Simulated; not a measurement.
# Formation energy of Si_Zn in ZnS

Si on a Zn site (Si_Zn) in ZnS (F4̄3m), in a supercell of 54 atoms. The energies are r²SCAN results of an electronic-structure code. Formation energies are given with chemical potentials of the pure elements. For Zn that is the Zn-rich limit. Other conditions shift all charge states alike, by an amount that depends on the compounds of Si too. The solid line is the lowest formation energy, dotted lines continue each charge state, and the slope is the charge.

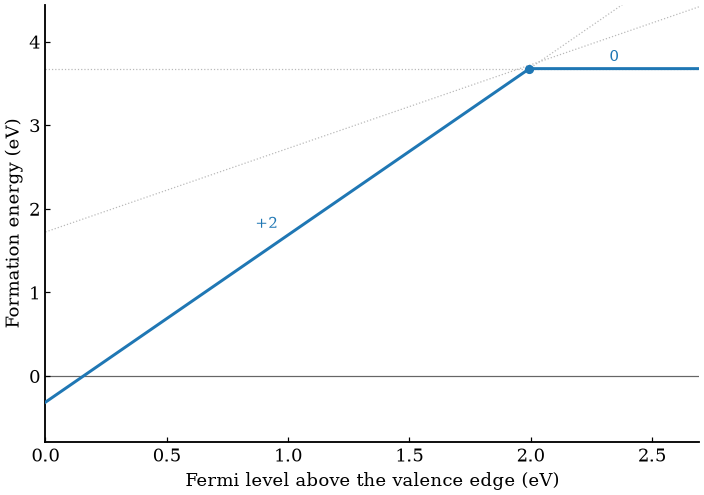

From the valence edge to the conduction edge the lowest charge state goes +2 → 0. The transition level is ε(+2/0) = 2.00 eV, counted from the valence edge. +1 is never the lowest state: the defect goes from +2 straight to 0, which is called negative-U behaviour. The formation energy is negative below about 0.2 eV; the crystal would take up the defect until the Fermi level leaves that range.

| charge state | formation energy at the valence edge (eV) | at the conduction edge (eV) |
| --- | --- | --- |
| +2 | −0.31 | 5.08 |
| +1 | 1.72 | 4.42 |
| 0 | 3.68 | 3.68 |

Charge states from +2 to −1 were run. In charge state −1 carriers would sit in a band of the host, so it is left out. Charged states carry corrections for the periodic images and the potential's zero, of up to 0.75 eV. The gap is 2.70 eV in r²SCAN, as a rule still less than the measured one. Si is taken from the pure element. If one of its compounds is more stable under these conditions, the defect costs more, by the same amount in every charge state.

Unless a measurement is named, the values are calculated.

Measured cost of this study's runs, whether or not they are used above, all on 4 threads of Intel Xeon Platinum 8259CL at 2.50GHz (Skylake/Cascade Lake), shared host:

| run | level | formula | atoms | charge | k-mesh | cutoff | runs | wall time |
| --- | --- | --- | --- | --- | --- | --- | --- | --- |
| relaxation of atoms | r2SCAN, spin-polarised | Zn26SiS27 | 54 | -1 | 1×1×1 | 500 eV | 1 | 14 min |
| relaxation of atoms | r2SCAN | Zn26SiS27 | 54 | 0 | 1×1×1 | 500 eV | 1 | 4.3 min |
| relaxation of atoms | r2SCAN, spin-polarised | Zn26SiS27 | 54 | +1 | 1×1×1 | 500 eV | 1 | 11 min |
| relaxation of atoms | r2SCAN | Zn26SiS27 | 54 | +2 | 1×1×1 | 500 eV | 1 | 2.9 min |
| relaxation of atoms and bands | r2SCAN | ZnS | 2 | 0 | 3×3×3 | 500 eV | 1 | 3.6 s |
| SCF and fields at the nuclei, from a saved state | r2SCAN, spin-polarised | Zn26SiS27 | 54 | -1 | 2×2×2 | 500 eV | 1 | 6.4 min |
| SCF, from a saved state | r2SCAN | Zn26SiS27 | 54 | 0 | 2×2×2 | 500 eV | 4 | 3.1 to 4.7 min each |
| SCF and fields at the nuclei, from a saved state | r2SCAN, spin-polarised | Zn26SiS27 | 54 | +1 | 2×2×2 | 500 eV | 1 | 9.1 min |
| SCF, from a saved state | r2SCAN | Zn26SiS27 | 54 | +2 | 2×2×2 | 500 eV | 1 | 3.3 min |
| SCF and bands | r2SCAN | ZnS | 2 | 0 | 6×6×6 | 500 eV | 1 | 4 s |
| place-levels (post-processing) | r2SCAN | Zn26SiS27 | 54 | 0 | – | – | 1 | 0.97 s |

Each time is that of one step. Some steps read the files of earlier runs, which need not all be listed here.
